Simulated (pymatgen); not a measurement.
# Simulated neutron powder pattern of LaRhSi₃

LaRhSi₃ (space group I4mm, No. 107), with a = 4.270 Å and c = 9.869 Å (computed by DFT). The neutron powder pattern was calculated from the crystal structure from 5° to 80° for neutrons of 2.52 Å (kinematic theory, the nuclei alone scatter, the atoms at rest). Lines under 0.5 % of the strongest are left out.

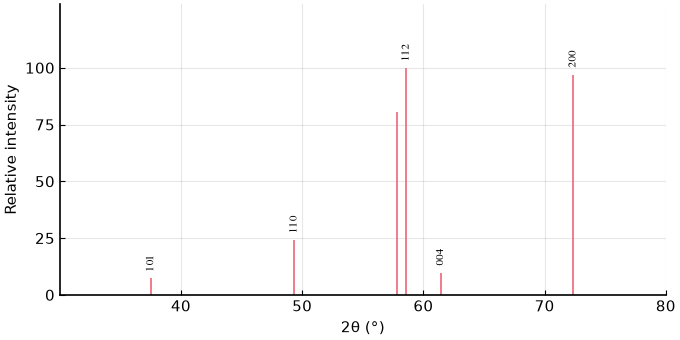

The highest line, (112), stands at 2θ = 58.58° (d = 2.575 Å). The next strongest, (200) at 72.34°, reaches 97 % of it. Four lines reach a fifth of the strongest: (110), (103), (112) and (200). Towards low angles the pattern ends with (101) at 37.51°, from planes 3.919 Å apart.

Cost of the run (pymatgen, neutron powder pattern, LaSi3Rh): 1.7 s of wall time on 1 thread of Intel Xeon Platinum 8259CL at 2.50GHz (Skylake/Cascade Lake), shared host.
